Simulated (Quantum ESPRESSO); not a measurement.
# The Cl K absorption edge of SrCl₂

SrCl₂, cubic, space group Fm3̄m (No. 225); a = 6.977 Å. The absorbing Cl atom has four Sr at 3.02 Å and six Cl at 3.49 Å as nearest neighbours. The Cl K edge was computed with PBE in Quantum ESPRESSO's XSpectra, from dipole transitions into the empty bands. One of the 12 atoms of the repeated cell carries a full core hole. The lines are broadened by a Lorentzian of 0.4 eV half width that widens to 1.75 eV at 25 eV.

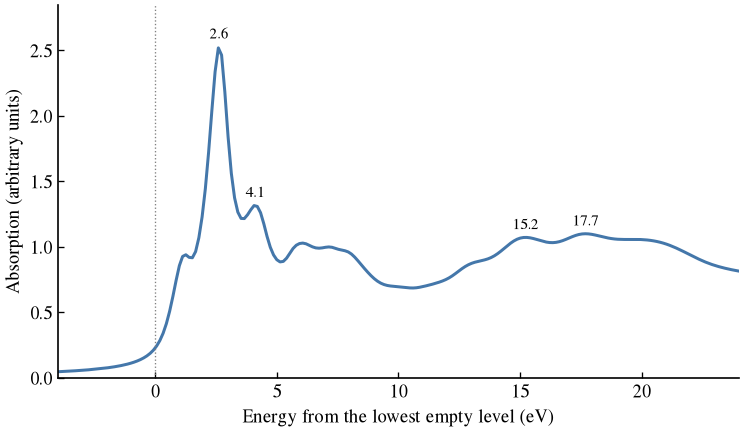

**At what energy does the curve first reach half of its greatest height?** At about 2.0 eV.

**Where does the second highest maximum lie, and how high is it beside the highest?** At 4.1 eV, with 52 % of the height.

With holes 7.0 Å apart the shape may not be converged with the size of the cell.

Run times and hardware (PBE, SrCl2, cutoff 51 Ry), all on 4 MPI ranks of Intel Xeon Platinum 8375C at 2.90GHz (Ice Lake), shared host:

| program | run | atoms | k-mesh | core hole | wall time |
| --- | --- | --- | --- | --- | --- |
| Quantum ESPRESSO's pw.x | SCF | 3 | 7×7×7 | – | 7.6 s |
| Quantum ESPRESSO's pw.x | SCF | 12 | 3×3×3 | FCH | 23 s |
| Quantum ESPRESSO's xspectra.x | absorption spectrum | 12 | 4×4×4 | FCH | 1.8 min |

Each time is that of one step. Some steps read the files of earlier runs, which need not all be listed here.

[This study's Quantum ESPRESSO runs used version 7.5.]
